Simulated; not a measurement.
# GaH₂Se (doublet): relaxing a cheap start

Aim: relax a generated start of GaH₂Se (doublet) and see which bonds hold.

The runs use an electronic-structure code, Gaussian basis; UKS PBE0/def2-TZVP.

### 1 Where the work starts

4 atoms, charge 0, spin multiplicity 2.

Atoms are counted from 1 here; the program's logs count them from 0.

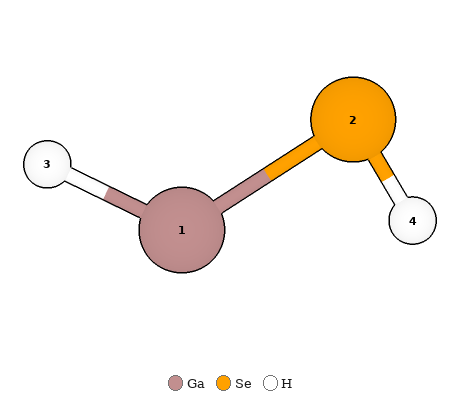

The starting geometry (gallium pink, selenium orange, hydrogen white); atoms are numbered from 1 in the order of the file.

The start was built by rule and, where that kept it together, relaxed with GFN2-xTB. Sticks and bond lists go by distance. No spin-orbit coupling is included. 

### 2 The run

Contents of in.yaml:

```yaml
crystal:
  periodic: [false, false, false]
  atoms:
    - {symbol: Ga, position_ang: [-1.315616, -0.200901, -0.000489]}
    - {symbol: Se, position_ang: [1.176583, 0.177933, 0.000440]}
    - {symbol: H, position_ang: [-2.494976, 1.219852, -0.003247]}
    - {symbol: H, position_ang: [1.329943, -1.261653, 0.002617]}
basis:
  gaussian: {orbitals: def2-TZVP}
magnetization: {spin_polarized: true, initial_magnetization: 1}
hamiltonian: {xc: pbe0}
relax: {f_tol: 0.004, max_steps: 80}
```

Command:

```sh
$ dft run in.yaml --threads 1 --pin off --events-out ev --progress --plain --max-ram 2176MiB
```

The program printed:

```text
Functional definition: PBE0
  name "PBE0"
  cite "Adamo & Barone, J. Chem. Phys. 110, 6158 (1999) doi:10.1063/1.478522"
  cite "Perdew, Burke & Ernzerhof, Phys. Rev. Lett. 77, 3865 (1996) doi:10.1103/PhysRevLett.77.3865"
  parent pbe
  parameter a = 0.25
  parameter kappa = 0.804
  parameter beta = 0.06672455060314922
  exchange = (1 - a)*pbe_x(kappa = kappa, mu = beta*pi^2/3) + a*exact_x
  correlation = pbe_c(beta = beta)
788 factors; integrals over basis functions are off by at most 2.9e-4 eV
mean field evaluation 1: about -117743.9424 eV, gradient 1.5e1 eV
mean field evaluation 2: about -117743.1170 eV, gradient 2.3e1 eV
mean field evaluation 4: about -117745.0407 eV, gradient 7.3e-1 eV
mean field evaluation 8: about -117745.0614 eV, gradient 4.6e-2 eV
mean field evaluation 16: about -117745.0615 eV, gradient 1.5e-4 eV
mean field -117745.06146663 eV, -4327.0511984294 hartree, gradient 5.4e-5 eV, S^2 0.758505; 0 other end points of the search recorded, 0 dependent functions left out
the calculation of the forces begins
reference -117745.06149190 eV, -4327.0511993581 hartree; 34, 33 occupied and 74, 75 virtual orbitals, 788 factors
relax step   1: F+E_penalty+E_count = -117745.06146663 eV  Δ(F+E_penalty+E_count) = +0.000e0 eV  max|allowed force component| = 1.368e0 eV/Å  Δτ_max = 0.0000 Å  (34 SCF iters, accepted)
these checks for a lower state are left out or cut short: starts, cluster_reference, orbital_swaps, neighbouring_geometries, increment
788 factors; integrals over basis functions are off by at most 4.5e-4 eV
mean field -117745.40897802 eV, -4327.0639692375 hartree, gradient 1.5e-5 eV, S^2 0.753536; 0 other end points of the search recorded, 0 dependent functions left out
the calculation of the forces begins
reference -117745.40900368 eV, -4327.0639701806 hartree; 34, 33 occupied and 74, 75 virtual orbitals, 788 factors
relax step   2: F+E_penalty+E_count = -117745.40897802 eV  Δ(F+E_penalty+E_count) = -3.475e-1 eV  max|allowed force component| = 5.092e-1 eV/Å  Δτ_max = 0.1908 Å  (35 SCF iters, accepted)
these checks for a lower state are left out or cut short: starts, cluster_reference, orbital_swaps, neighbouring_geometries, increment
788 factors; integrals over basis functions are off by at most 4.6e-4 eV
mean field evaluation 32: about -117745.4258 eV, gradient 2.0e-4 eV
mean field -117745.42580863 eV, -4327.0645877508 hartree, gradient 9.3e-6 eV, S^2 0.753631; 0 other end points of the search recorded, 0 dependent functions left out
the calculation of the forces begins
reference -117745.42583403 eV, -4327.0645886844 hartree; 34, 33 occupied and 74, 75 virtual orbitals, 788 factors
relax step   3: F+E_penalty+E_count = -117745.42580863 eV  Δ(F+E_penalty+E_count) = -1.683e-2 eV  max|allowed force component| = 2.043e-1 eV/Å  Δτ_max = 0.1257 Å  (37 SCF iters, accepted)
these checks for a lower state are left out or cut short: starts, cluster_reference, orbital_swaps, neighbouring_geometries, increment
788 factors; integrals over basis functions are off by at most 4.7e-4 eV
mean field -117745.44078672 eV, -4327.0651381858 hartree, gradient 1.4e-5 eV, S^2 0.753669; 0 other end points of the search recorded, 0 dependent functions left out
the calculation of the forces begins
reference -117745.44081218 eV, -4327.0651391212 hartree; 34, 33 occupied and 74, 75 virtual orbitals, 788 factors
relax step   4: F+E_penalty+E_count = -117745.44078672 eV  Δ(F+E_penalty+E_count) = -1.498e-2 eV  max|allowed force component| = 5.845e-2 eV/Å  Δτ_max = 0.0619 Å  (38 SCF iters, accepted)
these checks for a lower state are left out or cut short: starts, cluster_reference, orbital_swaps, neighbouring_geometries, increment
788 factors; integrals over basis functions are off by at most 4.8e-4 eV
mean field -117745.44243889 eV, -4327.0651989019 hartree, gradient 1.4e-5 eV, S^2 0.753650; 0 other end points of the search recorded, 0 dependent functions left out
the calculation of the forces begins
reference -117745.44246434 eV, -4327.0651998371 hartree; 34, 33 occupied and 74, 75 virtual orbitals, 788 factors
relax step   5: F+E_penalty+E_count = -117745.44243889 eV  Δ(F+E_penalty+E_count) = -1.652e-3 eV  max|allowed force component| = 2.708e-2 eV/Å  Δτ_max = 0.0163 Å  (37 SCF iters, accepted)
these checks for a lower state are left out or cut short: starts, cluster_reference, orbital_swaps, neighbouring_geometries, increment
788 factors; integrals over basis functions are off by at most 4.8e-4 eV
mean field -117745.44306861 eV, -4327.0652220435 hartree, gradient 1.4e-5 eV, S^2 0.753670; 0 other end points of the search recorded, 0 dependent functions left out
the calculation of the forces begins
reference -117745.44309404 eV, -4327.0652229779 hartree; 34, 33 occupied and 74, 75 virtual orbitals, 788 factors
relax step   6: F+E_penalty+E_count = -117745.44306861 eV  Δ(F+E_penalty+E_count) = -6.297e-4 eV  max|allowed force component| = 6.150e-3 eV/Å  Δτ_max = 0.0142 Å  (37 SCF iters, accepted)
these checks for a lower state are left out or cut short: starts, cluster_reference, orbital_swaps, neighbouring_geometries, increment
788 factors; integrals over basis functions are off by at most 4.8e-4 eV
mean field evaluation 64: about -117745.4431 eV, gradient 4.2e-5 eV
mean field -117745.44307171 eV, -4327.0652221577 hartree, gradient 4.2e-5 eV, S^2 0.753673; 0 other end points of the search recorded, 0 dependent functions left out
the calculation of the forces begins
reference -117745.44309714 eV, -4327.0652230921 hartree; 34, 33 occupied and 74, 75 virtual orbitals, 788 factors
relax step   7: F+E_penalty+E_count = -117745.44307171 eV  Δ(F+E_penalty+E_count) = -3.106e-6 eV  max|allowed force component| = 4.058e-3 eV/Å  Δτ_max = 0.0011 Å  (24 SCF iters, accepted)
these checks for a lower state are left out or cut short: starts, cluster_reference, orbital_swaps, neighbouring_geometries, increment
788 factors; integrals over basis functions are off by at most 4.8e-4 eV
mean field -117745.44307248 eV, -4327.0652221859 hartree, gradient 1.6e-5 eV, S^2 0.753674; 0 other end points of the search recorded, 0 dependent functions left out
the calculation of the forces begins
reference -117745.44309791 eV, -4327.0652231203 hartree; 34, 33 occupied and 74, 75 virtual orbitals, 788 factors
relax step   8: F+E_penalty+E_count = -117745.44307248 eV  Δ(F+E_penalty+E_count) = -7.674e-7 eV  max|allowed force component| = 6.150e-5 eV/Å  Δτ_max = 0.0002 Å  (24 SCF iters, accepted)
788 factors; integrals over basis functions are off by at most 4.8e-4 eV
mean field -117745.44307248 eV, -4327.0652221859 hartree, gradient 1.6e-5 eV, S^2 0.753674; 1 other end points of the search recorded, 0 dependent functions left out
the calculation of the forces begins
reference -117745.44309791 eV, -4327.0652231203 hartree; 34, 33 occupied and 74, 75 virtual orbitals, 788 factors
Total energy: -117745.44309791 eV, -4327.0652231203 hartree
Atom 0 at    -1.339033    -0.175326    -0.000540 Å, force    -0.000027    -0.000059     0.000000 eV/Å
Atom 1 at     0.980084     0.204990     0.000284 Å, force     0.000062     0.000043    -0.000000 eV/Å
Atom 2 at    -2.255094     1.131093    -0.002976 Å, force    -0.000055     0.000060    -0.000000 eV/Å
Atom 3 at     1.309977    -1.225527     0.002553 Å, force     0.000021    -0.000043     0.000000 eV/Å
Dipole moment:    -0.150511    -0.192768     0.000190 e Å
```

Wall time 1.8 min (1 thread of Arm Neoverse N1, shared host); peak memory 0.28 GiB.

Relaxation path:

| step | energy from step 1 (eV) | largest force component (eV/Å) |
| --- | --- | --- |
| 1 | 0.0000 | 1.3679 |
| 2 | -0.3475 | 0.5092 |
| 3 | -0.3643 | 0.2043 |
| 4 | -0.3793 | 0.0584 |
| 5 | -0.3810 | 0.0271 |
| 6 | -0.3816 | 0.0062 |
| 7 | -0.3816 | 0.0041 |
| 8 | -0.3816 | 0.0001 |

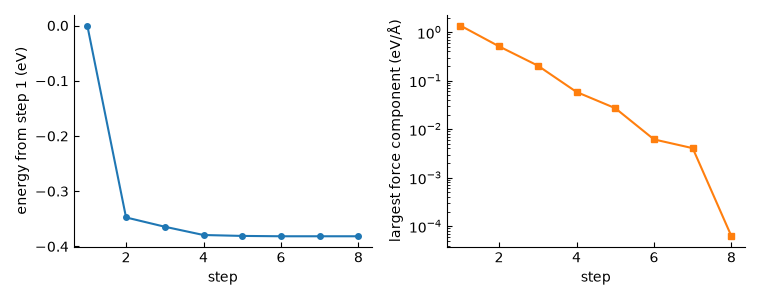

Energy and largest force along the relaxation.

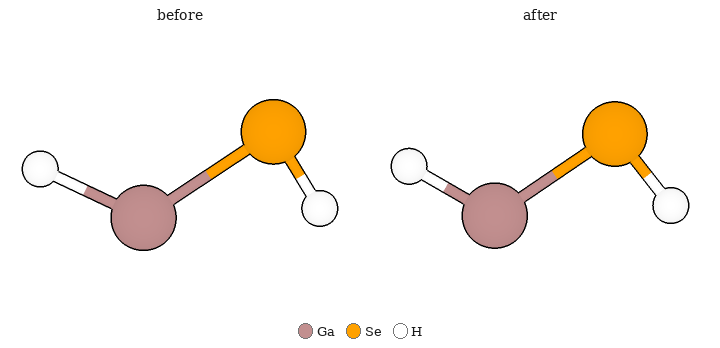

Before and after, at one scale.

Bonds that changed most:

| bond | before (Å) | after (Å) | change (Å) |
| --- | --- | --- | --- |
| Ga1–H3 | 1.846 | 1.596 | -0.251 |
| Ga1–Se2 | 2.521 | 2.350 | -0.171 |
| Se2–H4 | 1.448 | 1.468 | +0.020 |

Mulliken charges at the end point, from the report:

| atom | value (e) |
| --- | --- |
| Ga1 | 0.23 |
| Se2 | -0.31 |
| H3 | -0.05 |
| H4 | 0.14 |

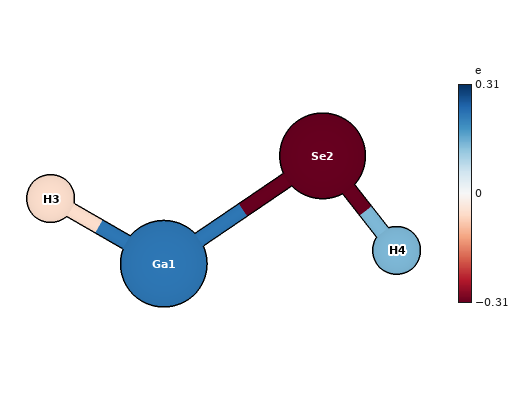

Mulliken charges at the end point, from the report, as colours on the atoms.

At the end: Bond lengths: Ga1–Se2 2.350 Å, Ga1–H3 1.596 Å, Se2–H4 1.468 Å. Angles: Se2–Ga1–H3 115.7°, Ga1–Se2–H4 93.7°.

### 3 Summary of results

```
                  quantity            value
                     steps                8
             energy gained         0.382 eV
shift from the start (rms)          0.164 Å
              total energy  -117745.4431 eV
             dipole moment           1.17 D
                      ⟨S²⟩            0.754
```

The bonds of the start are those of the end. Ga1–H3 went from 1.846 to 1.596 Å. No vibrations were run, so this is a stationary point, not a proven minimum, and this spin need not be the ground state's.
